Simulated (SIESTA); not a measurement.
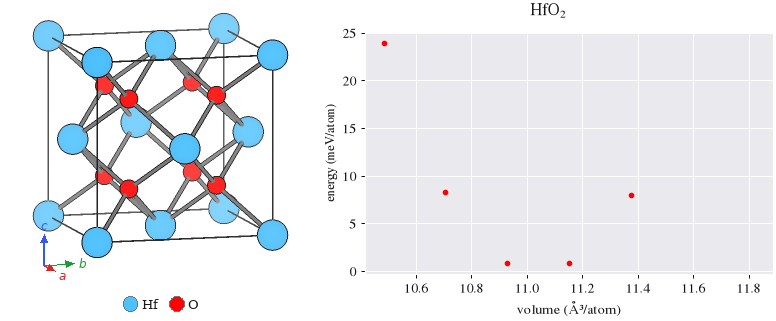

The plot gives the computed energy against volume for HfO₂, space group Fm-3m (No. 225). The conventional cell is drawn beside the plot.

Cell as given: a = 3.617 Å, b = 3.617 Å, c = 3.617 Å, α = 60.00°, β = 60.00°, γ = 60.00°; 3 atoms.

Calculation (SIESTA 5.4.2): DFT in numerical atomic orbitals with pseudopotentials, non-collinear spins; energies at scaled volumes of the given cell, shape and fractions fixed, counted from the fit's minimum, third-order Birch-Murnaghan fit. Level: PBE, spin-orbit coupling, noncollinear.

- k mesh: 7×7×7
- occupations: Fermi–Dirac
- smearing width: 0.05 eV
- potentials: PseudoDojo 0.4 standard, converted to PSML
- program settings: basis DZP, mesh cutoff 800 Ry

The points at volume 11.60 Å³/atom and 11.82 Å³/atom are left out of the plot. What values does the calculation give there?

```csv
volume (Å³/atom),energy (meV/atom)
11.60,21.22
11.82,39.91
```

Note: short basis over semicore shells.

The PBE equation of state with spin-orbit coupling behind this (3 atoms in its input) took 16 min on one thread of Arm Neoverse V2. The host was shared with other jobs, which can slow a run.
